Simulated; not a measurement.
# Infrared lines of BaLiF₃

BaLiF₃ (space group Pm3̄m, No. 221), a = 3.895 Å. The modes were computed with LDA by linear response. Each line is drawn with a width of 12 cm⁻¹, chosen for the plot; the lines are those of transverse modes, and the longitudinal ones of polar modes lie higher.

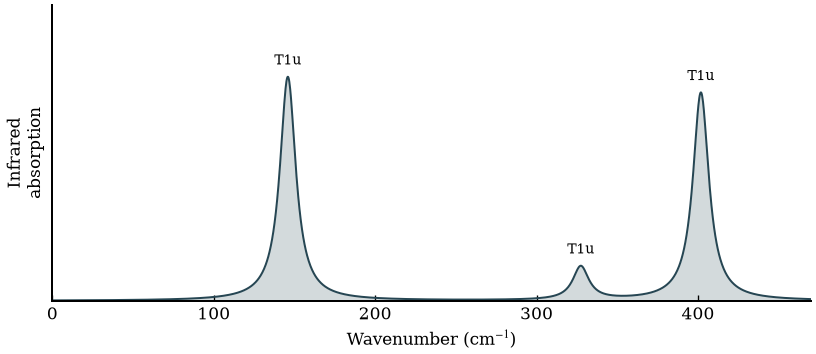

**At which wavenumber is the strongest infrared line?** 145.9 cm⁻¹.

**How many lines does the infrared spectrum show, counting those above 3 % of the strongest?** Three, although there are 12 optical modes at the zone centre.

| frequency (cm⁻¹) | modes | symmetry | infrared (strongest = 100) |
| --- | --- | --- | --- |
| 145.9 | 3 | T1u | 100 |
| 198.7 | 3 | T2u | 0 |
| 327.4 | 3 | T1u | 15 |
| 401.8 | 3 | T1u | 93 |

The run says nothing on whether this crystal structure is the stable one.

The run (DFPT phonons, LDA, BaLiF3, 5 atoms, k-mesh 6×6×6, cutoff 420 eV) took 21 s on 4 threads of Arm Neoverse V2, shared host.
